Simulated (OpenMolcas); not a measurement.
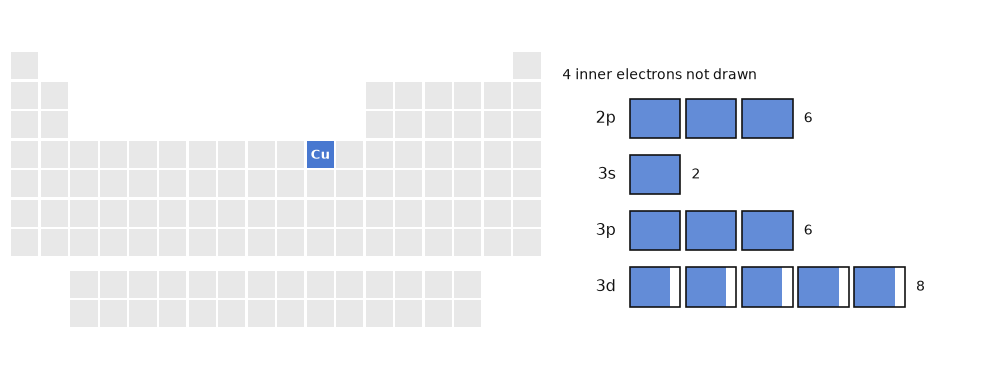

Figure 1. Left, the place of copper in the periodic table; right, the outer shells of the leading configuration of the lowest level: a box for each of the 2l + 1 orbitals, shaded by the share of the shell that is filled, with the electron count at the right.

**Multiconfigurational calculation, with input and output: Cu³⁺**

Cu³⁺, among 6 point charges of −1.76 e at 2.02 Å, octahedron (Oh), whose field is part of the energies. Computed at this level: state-averaged CASSCF, active space 8 electrons in the shell 3d, basis ANO-RCC-VDZP, DKH2 scalar Hamiltonian, spin-orbit coupling by RASSI with atomic mean-field integrals (OpenMolcas).

### The input
```
&GATEWAY
Coord
1

Cu 0.0 0.0 0.0
Basis=ANO-RCC-VDZP
Group=XYZ
NoMove
AngMom=0.0 0.0 0.0
AMFI
XField
3 Angstrom 0
2.020000 0.000000 0.000000 -1.760000
0.000000 2.020000 0.000000 -1.760000
0.000000 0.000000 2.020000 -1.760000
&SEWARD
&RASSCF
FileOrb=start.orb
Symmetry=1
Spin=3
nActEl=8 0 0
Inactive=3 6
Ras2=5 0
CIRoot=10 10 1
SDav=10
CIMx=300
Iter=120 100
PrWF=0.3
OrbListing=Nothing
MaxOrb=0
>>> COPY $Project.JobIph JOB001
&RASSCF
FileOrb=start.orb
Symmetry=1
Spin=1
nActEl=8 0 0
Inactive=3 6
Ras2=5 0
CIRoot=15 15 1
SDav=15
CIMx=300
Iter=120 100
PrWF=0.3
OrbListing=Nothing
MaxOrb=0
>>> COPY $Project.JobIph JOB002
&RASSI
NrOfJobIphs=2 10 15
1 2 3 4 5 6 7 8 9 10
1 2 3 4 5 6 7 8 9 10 11 12 13 14 15
IphNames
JOB001
JOB002
EJob
SpinOrbit
DIPRint=1.0
SOCoupling=1000.0
Subsets=2
Property=9
'ANGMOM' 1 'ANGMOM' 2 'ANGMOM' 3 'MLTPL  1' 1 'MLTPL  1' 2 'MLTPL  1' 3
'AMFI' 1 'AMFI' 2 'AMFI' 3
SOProperty=3
'ANGMOM' 1 'ANGMOM' 2 'ANGMOM' 3
```

The file start.orb holds starting orbitals from an earlier step. A driver script formed the levels outside the program, from RASSI's spin-orbit matrix and the active-space energies, averaged over the components of each term or state.

Launched with:
```bash
OMP_NUM_THREADS=1 MOLCAS_MEM=1689 MOLCAS_PROJECT=a pymolcas a.inp > a.log  # once for each step of the input, in one work folder
```

### Log (extracts)
```
--- SEWARD ---
Basis set label: CU.ANO-RCC...5S4P2D1F.

      Electronic valence basis set:
      ------------------
      Associated Effective Charge  29.000000 au
      Associated Actual Charge     29.000000 au
      Nuclear Model: Point charge

      Shell  nPrim  nBasis  Cartesian Spherical Contaminant
         s      21       5        X
         p      15       4        X
         d      10       2                 X
         f       6       1                 X
                  Relativistic Douglas-Kroll-Hess integrals:
                    - DKH order of Hamiltonian: 2
                    - DKH order of Properties : 0
                  Atomic mean-field integrals
--- RASSCF ---
Wave function specifications:
      -----------------------------

      Number of closed shell electrons          18
      Number of electrons in active shells       8
      Max number of holes in RAS1 space          0
      Max nr of electrons in RAS3 space          0
      Number of inactive orbitals                9
      Number of active orbitals                  5
      Number of secondary orbitals              20
      Spin quantum number                      1.0
      State symmetry                             1
Orbital specifications:
      -----------------------

      Symmetry species                           1   2
                                                ag  au
      Frozen orbitals                            0   0
      Inactive orbitals                          3   6
      Active orbitals                            5   0
      RAS1 orbitals                              0   0
      RAS2 orbitals                              5   0
      RAS3 orbitals                              0   0
      Secondary orbitals                         7  13
      Deleted orbitals                           0   0
      Number of basis functions                 15  19
      Number of CSFs                            10
      Number of root(s) required                10
      Iter CI   SX   CI       RASSCF       Energy    max ROT     max BLB   max BLB  Level Ln srch  Step   QN
          iter iter root      energy       change     param      element    value   shift minimum  type update
 Nr of preliminary CI iterations:   1
      Total energies have been shifted. Add                -1000.00 au
        1   1    6    0  -658.77011169    0.00E+00  -1.50E-01*   6  13 1  7.71E-01*  0.00   0.00    SX    NO
        2   1    6    0  -659.07423646   -3.04E-01*  8.09E-02    4  10 2  4.85E-01*  0.02   0.00    SX    NO
        3   1    5    0  -659.12179845   -4.76E-02* -6.48E-02    5  11 2 -2.83E-01*  0.00   0.00    SX    NO
        4   1    5    0  -659.14774134   -2.59E-02*  5.11E-02    6  12 2  2.30E-01*  0.00   0.00    SX    NO
        5   1    5    0  -659.15869937   -1.10E-02* -2.08E-02    6  12 2 -1.83E-01*  0.00   0.55    LS   YES
        6   1    5    0  -659.18254344   -2.38E-02* -2.57E-03    6  13 1  1.69E-02*  0.00   1.11    QN   YES
        7   1    4    0  -659.18276949   -2.26E-04*  7.33E-05    4  10 2  1.10E-03*  0.00   0.97    QN   YES
        8   1    4    0  -659.18276991   -4.27E-07* -1.08E-05    5  11 2  8.74E-05   0.00   1.05    QN   YES
        9   1    3    0  -659.18276992   -3.76E-09  -2.05E-06    8  15 1  8.37E-06   0.00   1.09    QN   YES
      Convergence after  9 iterations
       10   1    3    0  -659.18276992   -4.43E-11  -2.05E-06    8  15 1  6.23E-07   0.00   1.09    QN   YES
      Natural orbitals and occupation numbers for root  1
      sym 1:   2.000000   2.000000   1.000000   2.000000   1.000000
      Natural orbitals and occupation numbers for root  2
      sym 1:   1.916662   2.000000   1.916662   1.083338   1.083338
      Natural orbitals and occupation numbers for root  3
      sym 1:   2.000000   1.016388   1.016388   1.983612   1.983612
::    RASSCF root number  1 Total energy:  -1659.22572588
::    RASSCF root number  2 Total energy:  -1659.21501879
::    RASSCF root number  3 Total energy:  -1659.21501879
::    RASSCF root number  4 Total energy:  -1659.21501879
::    RASSCF root number  5 Total energy:  -1659.20655618
::    RASSCF root number  6 Total energy:  -1659.20655618
::    RASSCF root number  7 Total energy:  -1659.20655618
::    RASSCF root number  8 Total energy:  -1659.11241614
::    RASSCF root number  9 Total energy:  -1659.11241614
::    RASSCF root number 10 Total energy:  -1659.11241614
--- RASSCF ---
Wave function specifications:
      -----------------------------

      Number of closed shell electrons          18
      Number of electrons in active shells       8
      Max number of holes in RAS1 space          0
      Max nr of electrons in RAS3 space          0
      Number of inactive orbitals                9
      Number of active orbitals                  5
      Number of secondary orbitals              20
      Spin quantum number                      0.0
      State symmetry                             1
Orbital specifications:
      -----------------------

      Symmetry species                           1   2
                                                ag  au
      Frozen orbitals                            0   0
      Inactive orbitals                          3   6
      Active orbitals                            5   0
      RAS1 orbitals                              0   0
      RAS2 orbitals                              5   0
      RAS3 orbitals                              0   0
      Secondary orbitals                         7  13
      Deleted orbitals                           0   0
      Number of basis functions                 15  19
      Number of CSFs                            15
      Number of root(s) required                15
      Iter CI   SX   CI       RASSCF       Energy    max ROT     max BLB   max BLB  Level Ln srch  Step   QN
          iter iter root      energy       change     param      element    value   shift minimum  type update
 Nr of preliminary CI iterations:   1
      Total energies have been shifted. Add                -1000.00 au
        1   1    3    0  -659.08607074    0.00E+00   3.30E-03    7  14 1 -1.25E-02*  0.00   0.00    SX    NO
        2   1    5    0  -659.08614850   -7.78E-05* -2.11E-03    6  10 2 -1.10E-02*  0.00   0.00    SX    NO
        3   1    5    0  -659.08616778   -1.93E-05* -1.89E-03    6  10 2  7.76E-03*  0.00   0.00    SX    NO
        4   1    5    0  -659.08618064   -1.29E-05* -1.58E-03    6  10 2 -6.80E-03*  0.00   0.00    SX    NO
        5   1    4    0  -659.08618994   -9.31E-06*  7.24E-04    6  10 2  5.73E-03*  0.00   0.54    LS   YES
        6   1    3    0  -659.08621345   -2.35E-05*  3.45E-06    7  14 1 -2.09E-05   0.00   1.00    QN   YES
        7   1    2    0  -659.08621345   -4.02E-10   1.91E-07    6  10 2 -2.38E-06   0.00   1.05    QN   YES
      Convergence after  7 iterations
        8   1    2    0  -659.08621345   -5.91E-12   1.91E-07    6  10 2 -2.52E-07   0.00   1.05    QN   YES
      Natural orbitals and occupation numbers for root  1
      sym 1:   1.999887   1.750001   1.255429   1.739255   1.255429
      Natural orbitals and occupation numbers for root  2
      sym 1:   1.659541   1.909428   1.255429   1.920174   1.255429
      Natural orbitals and occupation numbers for root  3
      sym 1:   1.528499   1.470685   1.661790   1.368656   1.970370
::    RASSCF root number  1 Total energy:  -1659.13510175
::    RASSCF root number  2 Total energy:  -1659.13510175
::    RASSCF root number  3 Total energy:  -1659.12821834
::    RASSCF root number  4 Total energy:  -1659.12821834
::    RASSCF root number  5 Total energy:  -1659.12821834
::    RASSCF root number  6 Total energy:  -1659.08740485
::    RASSCF root number  7 Total energy:  -1659.08524581
::    RASSCF root number  8 Total energy:  -1659.08524581
::    RASSCF root number  9 Total energy:  -1659.08524581
::    RASSCF root number 10 Total energy:  -1659.08206277
::    RASSCF root number 11 Total energy:  -1659.08206277
::    RASSCF root number 12 Total energy:  -1659.07934929
::    RASSCF root number 13 Total energy:  -1659.07934929
::    RASSCF root number 14 Total energy:  -1659.07934929
::    RASSCF root number 15 Total energy:  -1658.89302754
--- RASSI ---
SPIN-FREE ENERGIES:
  (Shifted by EMIN (a.u.) =      -1659.2257258769)

 SF State       Relative EMIN(au)   Rel lowest level(eV)    D:o, cm**(-1)      L_eff

     1             0.0000000000        0.0000000000              0.0000         3.0
     2             0.0107070916        0.2913548049           2349.9350         3.0
     3             0.0107070916        0.2913548049           2349.9350         3.0
     4             0.0107070916        0.2913548049           2349.9350         3.0
     5             0.0191697004        0.5216341215           4207.2629         3.0
     6             0.0191697004        0.5216341215           4207.2629         3.0
     7             0.0191697004        0.5216341215           4207.2629         3.0
    11             0.0906241237        2.4660080327          19889.6961         2.1
    12             0.0906241237        2.4660080327          19889.6961         2.1
    13             0.0975075415        2.6533153728          21400.4317         2.0
    14             0.0975075415        2.6533153728          21400.4317         2.0
    15             0.0975075415        2.6533153728          21400.4317         2.0
    10             0.1133097378        3.0833150404          24868.6129         1.0
     8             0.1133097378        3.0833150404          24868.6129         1.0
     9             0.1133097378        3.0833150404          24868.6129         1.0
    16             0.1383210298        3.7639069667          30357.9570         4.0
    17             0.1404800648        3.8226573040          30831.8104         4.0
    18             0.1404800648        3.8226573040          30831.8104         4.0
    19             0.1404800648        3.8226573040          30831.8104         4.0
    20             0.1436631074        3.9092723036          31530.4075         3.9
    21             0.1436631074        3.9092723036          31530.4075         3.9
    22             0.1463765908        3.9831099501          32125.9483         4.0
    23             0.1463765908        3.9831099501          32125.9483         4.0
    24             0.1463765908        3.9831099501          32125.9483         4.0
    25             0.3326983402        9.0531830379          73018.8456         0.0
     Dipole printing threshold changed to   1.00000000E+00
Eigenvalues of complex Hamiltonian:
   -----------------------------------
  (Shifted by EMIN (a.u.) =      -1659.2257258769)

 SO State       Relative EMIN(au)   Rel lowest level(eV)    D:o, cm**(-1)     J-value

     1            -0.0028406893        0.0000000000              0.0000         2.9
     2            -0.0028406893        0.0000000000              0.0000         3.1
     3            -0.0028406893        0.0000000000              0.0000         3.0
     4             0.0062075403        0.2462148701           1985.8569         3.4
     5             0.0062075403        0.2462148701           1985.8569         2.8
     6             0.0074464325        0.2799268435           2257.7623         3.5
     7             0.0074464325        0.2799268435           2257.7623         3.5
     8             0.0074464325        0.2799268435           2257.7623         1.9
     9             0.0125825459        0.4196876103           3385.0089         3.2
    10             0.0126508225        0.4215455097           3399.9938         2.3
    11             0.0126508225        0.4215455097           3399.9938         2.3
    12             0.0126508225        0.4215455097           3399.9938         2.3
    13             0.0128447692        0.4268230681           3442.5602         2.4
    14             0.0180007162        0.5671235346           4574.1598         2.8
    15             0.0180007162        0.5671235346           4574.1598         2.4
    16             0.0180007162        0.5671235346           4574.1598         2.4
    17             0.0236842436        0.7217801936           5821.5499         2.0
    18             0.0236842436        0.7217801936           5821.5499         2.0
    19             0.0236842436        0.7217801936           5821.5499         1.7
    20             0.0249680029        0.7567130626           6103.3025         1.3
    21             0.0249680029        0.7567130626           6103.3025         2.0
    22             0.0897059750        2.5183230285          20311.6450         2.0
    23             0.0897059750        2.5183230285          20311.6450         1.1
    24             0.0954713595        2.6752071322          21577.0007         1.4
    25             0.0954713595        2.6752071322          21577.0007         1.6
    26             0.0954713595        2.6752071322          21577.0007         1.7
    27             0.1127486197        3.1453453329          25368.9210         1.0
    28             0.1127486197        3.1453453329          25368.9210         2.0
    29             0.1137238976        3.1718839959          25582.9697         1.8
    30             0.1137238976        3.1718839959          25582.9697         1.8
    31             0.1137238976        3.1718839959          25582.9697         1.0
    32             0.1154600740        3.2191277639          25964.0164         0.6
    33             0.1154600740        3.2191277639          25964.0164         0.6
    34             0.1154600740        3.2191277639          25964.0164         1.0
    35             0.1170924829        3.2635478707          26322.2887         0.0
    36             0.1384717969        3.8453086423          31014.5058         3.2
    37             0.1406216943        3.9038103310          31486.3537         2.4
    38             0.1406216943        3.9038103310          31486.3537         3.2
    39             0.1406216943        3.9038103310          31486.3537         3.8
    40             0.1438436229        3.9914834743          32193.4853         2.8
    41             0.1438436229        3.9914834743          32193.4853         3.5
Weights of the five most important spin-orbit-free states for each spin-orbit state.

 SO State  Total energy (au)           Spin-free states, spin, and weights
 -------------------------------------------------------------------------------------------------------
    1        -0.002841       1 1.0  0.8318    4 1.0  0.0729    3 1.0  0.0611    2 1.0  0.0283    6 1.0  0.0021
    2        -0.002841       1 1.0  0.8318    2 1.0  0.0799    3 1.0  0.0445    4 1.0  0.0380    7 1.0  0.0022
    3        -0.002841       1 1.0  0.8318    3 1.0  0.0567    2 1.0  0.0542    4 1.0  0.0514    5 1.0  0.0019
    4         0.006208       4 1.0  0.5145    2 1.0  0.2053    3 1.0  0.1136    5 1.0  0.0861    7 1.0  0.0759
    5         0.006208       3 1.0  0.4420    2 1.0  0.3503    6 1.0  0.1070    4 1.0  0.0411    7 1.0  0.0342
    6         0.007446       4 1.0  0.3889    3 1.0  0.2088    2 1.0  0.1988    6 1.0  0.0986    5 1.0  0.0536
    7         0.007446       4 1.0  0.3911    2 1.0  0.2158    3 1.0  0.1897    6 1.0  0.0985    7 1.0  0.0559
    8         0.007446       3 1.0  0.3981    2 1.0  0.3819    5 1.0  0.1008    7 1.0  0.0963    4 1.0  0.0166
    9         0.012583       7 1.0  0.3329    6 1.0  0.3329    5 1.0  0.3329   16 0.0  0.0012    9 1.0  0.0000
   10         0.012651       4 1.0  0.3477    3 1.0  0.3174    1 1.0  0.1601    6 1.0  0.0583    2 1.0  0.0507
   11         0.012651       4 1.0  0.3520    2 1.0  0.3180    1 1.0  0.1601    6 1.0  0.0596    7 1.0  0.0494
   12         0.012651       3 1.0  0.3526    2 1.0  0.3471    1 1.0  0.1601    5 1.0  0.0620    7 1.0  0.0559
```

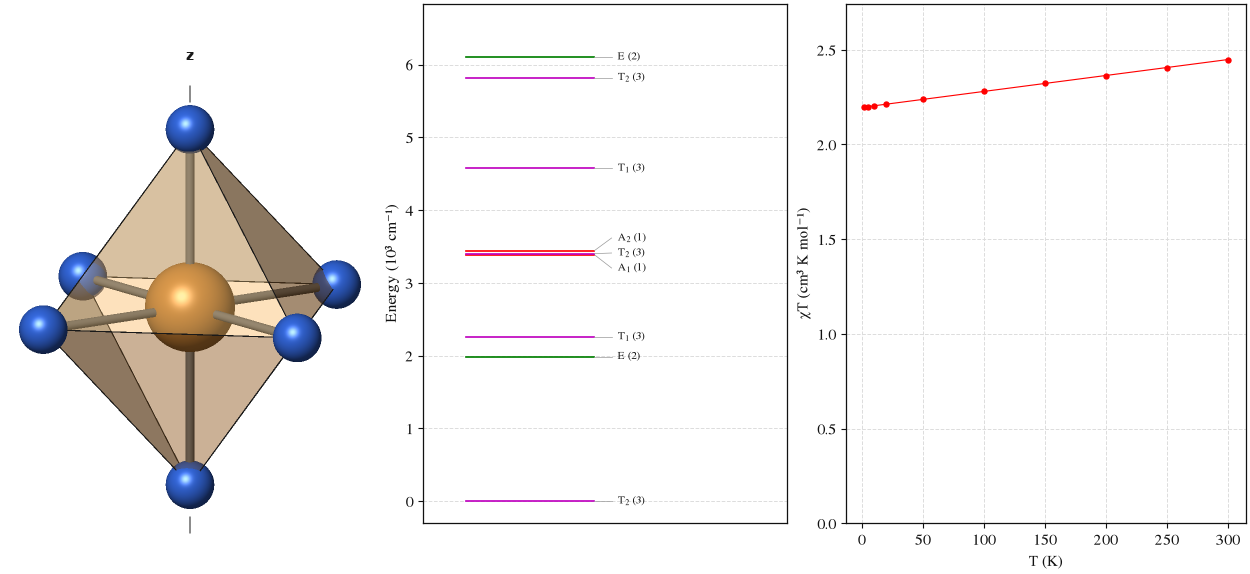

Figure 2. Cu³⁺ (3d⁸) among 6 point charges of −1.76 e at 2.02 Å, arranged as: octahedron (Oh), with its levels and susceptibility. Labels give the representation in O, Td, D4 or D3 as the site allows (double group for half-integer spin) where it could be assigned and, in brackets, the degeneracy; spin-free states, where drawn, share the zero of the spin-orbit levels. Powder susceptibility by Van Vleck's formula. The ground level is T₂, 3-fold degenerate, 100 % from states of spin multiplicity 3. The next level lies at 1,990 cm⁻¹ (E). χT is 2.20 cm³ K mol⁻¹ at 2 K and 2.45 at 300 K, an effective moment of 4.43 μB.

### Key numbers

- outcome: converged
- energy of the lowest spin-free term: −1659.22573 hartree
- energy of the lowest spin-orbit level: −1659.22857 hartree
- largest spread among components of a term: 0.0 cm⁻¹
- hardware: 1 thread of Intel Xeon (Granite Rapids), 96 GiB of memory available, shared host
- wall time: 3.3 s

### Notes

Without dynamic correlation the splittings between terms come out too large, often by 20 to 50 %. To bear in mind: point charges lack covalency, field too small at true ligand charges.
